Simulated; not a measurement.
# TiSi2: energy over volume and cell shape, part 3 of 4

How does the energy of TiSi2 (Cmcm, No. 63; 6 atoms in the cell) change over two coordinates at once? A grid of runs gives the map.

DFT PBEsol, scalar-relativistic, plane waves, PAW.

## 4. Reference cell

File input.yaml:

```yaml
crystal:
  lattice:
    - [1.7583593839, -6.6741047749, 0.0]
    - [1.7583593839, 6.6741047749, 0.0]
    - [0.0, 0.0, 3.5554084716]
  atoms:
    - { symbol: Ti, position: [0.8975108623, 0.1024891377, 0.75] }
    - { symbol: Ti, position: [0.1024891377, 0.8975108623, 0.25] }
    - { symbol: Si, position: [0.5599809709, 0.4400190291, 0.75] }
    - { symbol: Si, position: [0.4400190291, 0.5599809709, 0.25] }
    - { symbol: Si, position: [0.2497198722, 0.7502801278, 0.75] }
    - { symbol: Si, position: [0.7502801278, 0.2497198722, 0.25] }
basis:
  ecutwfc: 520.0
kpoints:
  mp_grid: { grid: [14, 14, 12] }
hamiltonian:
  xc: pbesol
  pseudopotentials: { kind: paw, paw: { folder: soft_1 } }
scf:
  occupations: { method: gaussian, width: 0.15 }
output:
  forces: true
  stress: true
  eigenvalues: true
  write_density: true
  write_potential: true
  elf: true
  volumetric_format: npy
```

The run is started by

```bash
$ dft run input.yaml --threads 4 --pin off --max-ram 8192MiB --backend cpu --events-out ev --progress --plain --runs-dir out
```

The log of the run, cut to the lines that bear on the results:

```text
Warning: <dir> the record states the generating functional pbe (its physics header spells it `PBE`), which answers neither for hamiltonian.xc's functional nor for the pbesol family's — results may be inconsistent (PPs are generated against a specific XC)
[...]
Warning: RAYON_NUM_THREADS=4 ignored (pool sized by the plan → 4); use --threads N
[...]
Pseudopotentials: kind: paw
Pseudopotential: Ti, paw, valence charge 12, recommended cutoff 420 eV (normal), <dir>
Pseudopotential: Si, paw, valence charge 4, recommended cutoff 420 eV (normal), <dir>
Functional definition: PBEsol
[...]
  atom   1  Ti     0.00000000    -0.00148102     0.00000000
  atom   2  Ti     0.00000000     0.00148102     0.00000000
  atom   3  Si     0.00000000    -0.01007338     0.00000000
  atom   4  Si     0.00000000     0.01007338     0.00000000
  atom   5  Si     0.00000000     0.00967432     0.00000000
  atom   6  Si     0.00000000    -0.00967432     0.00000000
[...]
--- Stress (GPa, compression-positive) ---
       -0.093776       0.000000       0.000000
        0.000000       0.013325       0.000000
        0.000000       0.000000       0.071396
  P = ⅓ Tr σ = -0.0030 GPa (-0.030 kbar)
--- Band table (eV; the first three rows and the last of 399) ---
[... band rows left out ...]
[...]
```

It took 45 s on 4 threads of Arm Neoverse N1, shared host; peak memory 1.1 GiB.

The maps below are laid out on this run's own conventional cell (a, b, c = 3.517, 13.348, 3.555 Å).

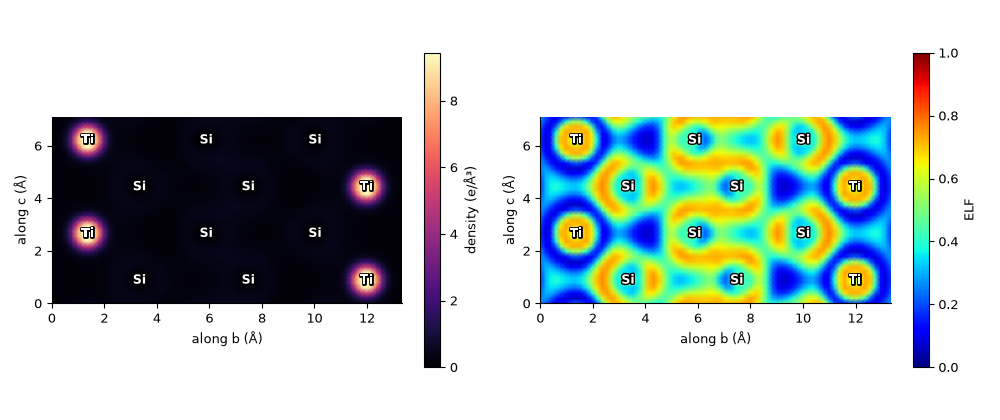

Density (left) and ELF (right) in a lattice plane of the grid's cell (edges 13.35 and 3.56 Å, at 0.000 of the third edge), which holds Ti and Si. Only atoms in the plane are labelled; the density scale stops at 9.44 e/Å³. Both are smooth fields of the valence electrons: close to the nuclei they are not physical.

Maxima of ELF outside the ion cores: 0.78 beside Si, off the lines to its neighbours, 1.0 Å from Si; 0.77 on the Si–Si line, 1.0 Å from Si; 0.75 on the Si–Ti line, 1.0 Å from Si.

## 5. Setting up the map

The energy is mapped over volume and the cell's shape.

- volume per atom: 7 values from 12.795 to 15.021 Å³
- stretch along b over the lengths across it, relative to the relaxed cell: 7 values from 0.923 to 1.083

Nothing else is relaxed (fractional coordinates fixed). Energies count from the relaxed crystal. Points are written as (first, second).

Below, 8 of the grid's runs; all are launched alike.

## 6. Point (14.279 Å³, 1.083)

Changes to input.yaml since step 4:

```diff
@@ -2,5 +2,5 @@
   lattice:
-    - [1.7583593839, -6.6741047749, 0.0]
-    - [1.7583593839, 6.6741047749, 0.0]
-    - [0.0, 0.0, 3.5554084716]
+    - [1.727060821, -7.1026746997, 0.0]
+    - [1.727060821, 7.1026746997, 0.0]
+    - [0.0, 0.0, 3.4921226743]
   atoms:
@@ -25,5 +25 @@
   eigenvalues: true
-  write_density: true
-  write_potential: true
-  elf: true
-  volumetric_format: npy
```

The run is started by

```bash
$ dft run input.yaml --threads 4 --pin off --max-ram 8192MiB --backend cpu --events-out ev --progress --plain --runs-dir out
```

The log of the run, cut to the lines that bear on the results:

```text
Warning: <dir> the record states the generating functional pbe (its physics header spells it `PBE`), which answers neither for hamiltonian.xc's functional nor for the pbesol family's — results may be inconsistent (PPs are generated against a specific XC)
[...]
Warning: RAYON_NUM_THREADS=4 ignored (pool sized by the plan → 4); use --threads N
[...]
Pseudopotentials: kind: paw
Pseudopotential: Ti, paw, valence charge 12, recommended cutoff 420 eV (normal), <dir>
Pseudopotential: Si, paw, valence charge 4, recommended cutoff 420 eV (normal), <dir>
Functional definition: PBEsol
[...]
  atom   1  Ti     0.00000000     0.63871324     0.00000000
  atom   2  Ti     0.00000000    -0.63871324     0.00000000
  atom   3  Si     0.00000000     0.47504792     0.00000000
  atom   4  Si     0.00000000    -0.47504792     0.00000000
  atom   5  Si     0.00000000    -0.01608604     0.00000000
  atom   6  Si     0.00000000     0.01608604     0.00000000
[...]
--- Stress (GPa, compression-positive) ---
        4.101961       0.000000       0.000000
        0.000000     -11.882455       0.000000
        0.000000       0.000000       3.905289
  P = ⅓ Tr σ = -1.2917 GPa (-12.917 kbar)
--- Band table (eV; the first three rows and the last of 399) ---
[... band rows left out ...]
[...]
```

It took 36 s on 4 threads of Arm Neoverse N1, shared host; peak memory 1.1 GiB.

On the map this point reads 41 meV/atom.

## 7. The run at (13.166 Å³, 1.083)

Changes to input.yaml since step 6:

```diff
@@ -2,5 +2,5 @@
   lattice:
-    - [1.727060821, -7.1026746997, 0.0]
-    - [1.727060821, 7.1026746997, 0.0]
-    - [0.0, 0.0, 3.4921226743]
+    - [1.6809687943, -6.9131175815, 0.0]
+    - [1.6809687943, 6.9131175815, 0.0]
+    - [0.0, 0.0, 3.3989244443]
   atoms:
```

The run is started by

```bash
$ dft run input.yaml --threads 4 --pin off --max-ram 8192MiB --backend cpu --events-out ev --progress --plain --runs-dir out
```

The log of the run, cut to the lines that bear on the results:

```text
[...]
SCF converged after 7 iterations
Free energy (F): -7437.371015 eV
[...]
E sigma→0 (E₀):  -7437.363206 eV
Entropy (-TS):   -0.015617 eV (-2.603 meV/atom)
Fermi energy:    13.966249 eV
[...]
--- Forces (eV/Å), atoms counted from 1 ---
  atom   1  Ti     0.00000000     0.58244534     0.00000000
  atom   2  Ti     0.00000000    -0.58244534     0.00000000
  atom   3  Si     0.00000000     0.32940839     0.00000000
  atom   4  Si     0.00000000    -0.32940839     0.00000000
  atom   5  Si     0.00000000     0.00114594     0.00000000
  atom   6  Si     0.00000000    -0.00114594     0.00000000
[...]
--- Stress (GPa, compression-positive) ---
       19.227684       0.000000       0.000000
        0.000000      -3.186999       0.000000
        0.000000       0.000000      20.641005
  P = ⅓ Tr σ = 12.2272 GPa (122.272 kbar)
--- Band table (eV; the first three rows and the last of 399) ---
[... band rows left out ...]
[...]
```

It took 34 s on 4 threads of Arm Neoverse N1, shared host; peak memory 1 GiB.

That is 75 meV/atom from the zero.

## 8. The run at (14.279 Å³, 1.000)

Changes to input.yaml since step 7:

```diff
@@ -2,5 +2,5 @@
   lattice:
-    - [1.6809687943, -6.9131175815, 0.0]
-    - [1.6809687943, 6.9131175815, 0.0]
-    - [0.0, 0.0, 3.3989244443]
+    - [1.7738515456, -6.7329074925, 0.0]
+    - [1.7738515456, 6.7329074925, 0.0]
+    - [0.0, 0.0, 3.5867336736]
   atoms:
```

The run is started by

```bash
$ dft run input.yaml --threads 4 --pin off --max-ram 8192MiB --backend cpu --events-out ev --progress --plain --runs-dir out
```

The log of the run, cut to the lines that bear on the results:

```text
[...]
SCF converged after 7 iterations
Free energy (F): -7437.797240 eV
[...]
E sigma→0 (E₀):  -7437.787812 eV
Entropy (-TS):   -0.018855 eV (-3.142 meV/atom)
Fermi energy:    12.732479 eV
[...]
--- Forces (eV/Å), atoms counted from 1 ---
  atom   1  Ti     0.00000000     0.06841023     0.00000000
  atom   2  Ti     0.00000000    -0.06841023     0.00000000
  atom   3  Si     0.00000000     0.06572913     0.00000000
  atom   4  Si     0.00000000    -0.06572913     0.00000000
  atom   5  Si     0.00000000     0.00310325     0.00000000
  atom   6  Si     0.00000000    -0.00310325     0.00000000
[...]
--- Stress (GPa, compression-positive) ---
       -3.830214       0.000000       0.000000
        0.000000      -3.194084       0.000000
        0.000000       0.000000      -4.128667
  P = ⅓ Tr σ = -3.7177 GPa (-37.177 kbar)
--- Band table (eV; the first three rows and the last of 399) ---
[... band rows left out ...]
[...]
```

Wall time 34 s (4 threads of Arm Neoverse N1, shared host); peak memory 1.1 GiB.

On the map this point reads 4.4 meV/atom.

## 9. Grid point (13.166 Å³, 0.923)

Changes to input.yaml since step 8:

```diff
@@ -2,5 +2,5 @@
   lattice:
-    - [1.7738515456, -6.7329074925, 0.0]
-    - [1.7738515456, 6.7329074925, 0.0]
-    - [0.0, 0.0, 3.5867336736]
+    - [1.7732449135, -6.2123483537, 0.0]
+    - [1.7732449135, 6.2123483537, 0.0]
+    - [0.0, 0.0, 3.5855070616]
   atoms:
```

The run is started by

```bash
$ dft run input.yaml --threads 4 --pin off --max-ram 8192MiB --backend cpu --events-out ev --progress --plain --runs-dir out
```

The log of the run, cut to the lines that bear on the results:

```text
[...]
SCF converged after 7 iterations
Free energy (F): -7437.462516 eV
[...]
E sigma→0 (E₀):  -7437.453769 eV
Entropy (-TS):   -0.017494 eV (-2.916 meV/atom)
Fermi energy:    13.966306 eV
[...]
--- Forces (eV/Å), atoms counted from 1 ---
  atom   1  Ti     0.00000000    -0.93489115     0.00000000
  atom   2  Ti     0.00000000     0.93489115     0.00000000
  atom   3  Si     0.00000000    -0.60563250     0.00000000
  atom   4  Si     0.00000000     0.60563250     0.00000000
  atom   5  Si     0.00000000     0.06188406     0.00000000
  atom   6  Si     0.00000000    -0.06188406     0.00000000
[...]
--- Stress (GPa, compression-positive) ---
        1.279238       0.000000       0.000000
        0.000000      21.710535       0.000000
        0.000000       0.000000       2.139939
  P = ⅓ Tr σ = 8.3766 GPa (83.766 kbar)
--- Band table (eV; the first three rows and the last of 399) ---
[... band rows left out ...]
[...]
```

It took 31 s on 4 threads of Arm Neoverse N1, shared host; peak memory 1 GiB.

Energy on the map's scale: 60 meV/atom.

## 10. Grid point (14.650 Å³, 1.027)

Changes to input.yaml since step 9:

```diff
@@ -2,5 +2,5 @@
   lattice:
-    - [1.7732449135, -6.2123483537, 0.0]
-    - [1.7732449135, 6.2123483537, 0.0]
-    - [0.0, 0.0, 3.5855070616]
+    - [1.7732078204, -6.9128597197, 0.0]
+    - [1.7732078204, 6.9128597197, 0.0]
+    - [0.0, 0.0, 3.5854320592]
   atoms:
```

The run is started by

```bash
$ dft run input.yaml --threads 4 --pin off --max-ram 8192MiB --backend cpu --events-out ev --progress --plain --runs-dir out
```

The log of the run, cut to the lines that bear on the results:

```text
Warning: <dir> the record states the generating functional pbe (its physics header spells it `PBE`), which answers neither for hamiltonian.xc's functional nor for the pbesol family's — results may be inconsistent (PPs are generated against a specific XC)
[...]
Warning: RAYON_NUM_THREADS=4 ignored (pool sized by the plan → 4); use --threads N
[...]
Pseudopotentials: kind: paw
Pseudopotential: Ti, paw, valence charge 12, recommended cutoff 420 eV (normal), <dir>
Pseudopotential: Si, paw, valence charge 4, recommended cutoff 420 eV (normal), <dir>
Functional definition: PBEsol
[...]
  atom   1  Ti     0.00000000     0.31879646     0.00000000
  atom   2  Ti    -0.00000000    -0.31879646    -0.00000000
  atom   3  Si    -0.00000000     0.25211299    -0.00000000
  atom   4  Si     0.00000000    -0.25211299     0.00000000
  atom   5  Si     0.00000000    -0.01175356     0.00000000
  atom   6  Si    -0.00000000     0.01175356    -0.00000000
[...]
--- Stress (GPa, compression-positive) ---
       -4.782154      -0.000000       0.000000
       -0.000000      -8.895318      -0.000000
        0.000000      -0.000000      -5.497672
  P = ⅓ Tr σ = -6.3917 GPa (-63.917 kbar)
--- Band table (eV; the first three rows and the last of 399) ---
[... band rows left out ...]
[...]
```

It took 44 s on 4 threads of Arm Neoverse N1, shared host; peak memory 1.1 GiB.

That is 19 meV/atom from the zero.

## 11. Grid point (14.650 Å³, 1.083)

Changes to input.yaml since step 10:

```diff
@@ -2,5 +2,5 @@
   lattice:
-    - [1.7732078204, -6.9128597197, 0.0]
-    - [1.7732078204, 6.9128597197, 0.0]
-    - [0.0, 0.0, 3.5854320592]
+    - [1.7418907351, -7.1636638982, 0.0]
+    - [1.7418907351, 7.1636638982, 0.0]
+    - [0.0, 0.0, 3.5221088094]
   atoms:
```

The run is started by

```bash
$ dft run input.yaml --threads 4 --pin off --max-ram 8192MiB --backend cpu --events-out ev --progress --plain --runs-dir out
```

The log of the run, cut to the lines that bear on the results:

```text
[...]
SCF converged after 8 iterations
Free energy (F): -7437.537633 eV
[...]
E sigma→0 (E₀):  -7437.528811 eV
Entropy (-TS):   -0.017645 eV (-2.941 meV/atom)
Fermi energy:    12.340850 eV
[...]
--- Forces (eV/Å), atoms counted from 1 ---
  atom   1  Ti    -0.00000000     0.65044301     0.00000000
  atom   2  Ti     0.00000000    -0.65044301    -0.00000000
  atom   3  Si    -0.00000000     0.50628531     0.00000000
  atom   4  Si     0.00000000    -0.50628531    -0.00000000
  atom   5  Si     0.00000000    -0.02073521    -0.00000000
  atom   6  Si    -0.00000000     0.02073521     0.00000000
[...]
--- Stress (GPa, compression-positive) ---
        0.251740      -0.000000       0.000000
       -0.000000     -14.006129       0.000000
        0.000000       0.000000      -0.355135
  P = ⅓ Tr σ = -4.7032 GPa (-47.032 kbar)
--- Band table (eV; the first three rows and the last of 399) ---
[... band rows left out ...]
[...]
```

Wall time 43 s (4 threads of Arm Neoverse N1, shared host); peak memory 1.1 GiB.

That is 48 meV/atom from the zero.

[end of part 3 of 4]
